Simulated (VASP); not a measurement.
# Band structures of ZnO and ZnS

ZnO and ZnS in one structure type (P6₃mc), both calculated in VASP with the PBE functional. They differ in one element alone, O and S, which stand in one column of the periodic table. Each panel has its zero at its own valence-band top.

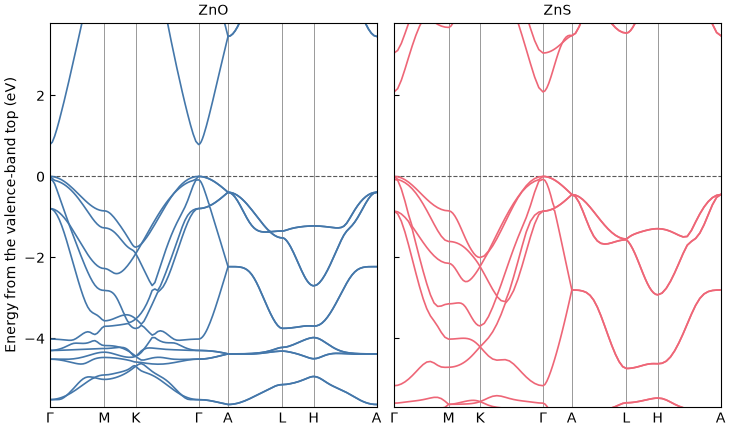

| compound | a (Å) | gap on the path (eV) | kind | valence top | conduction bottom |
| --- | --- | --- | --- | --- | --- |
| ZnO | 3.25 | 0.79 | direct | Γ | Γ |
| ZnS | 3.84 | 2.09 | direct | Γ | Γ |

From ZnO to ZnS the gap rises, from 0.79 to 2.09 eV. Both gaps are direct on this path.

Measured cost of the runs behind these results (VASP, SCF and bands, PBE, 4 atoms), all on 4 MPI ranks of Intel Xeon Platinum 8259CL at 2.50GHz (Skylake/Cascade Lake), shared host:

| formula | k-mesh | cutoff | wall time |
| --- | --- | --- | --- |
| ZnO | 14×14×8 | 520 eV | 53 s |
| ZnS | 8×8×4 | 400 eV | 42 s |
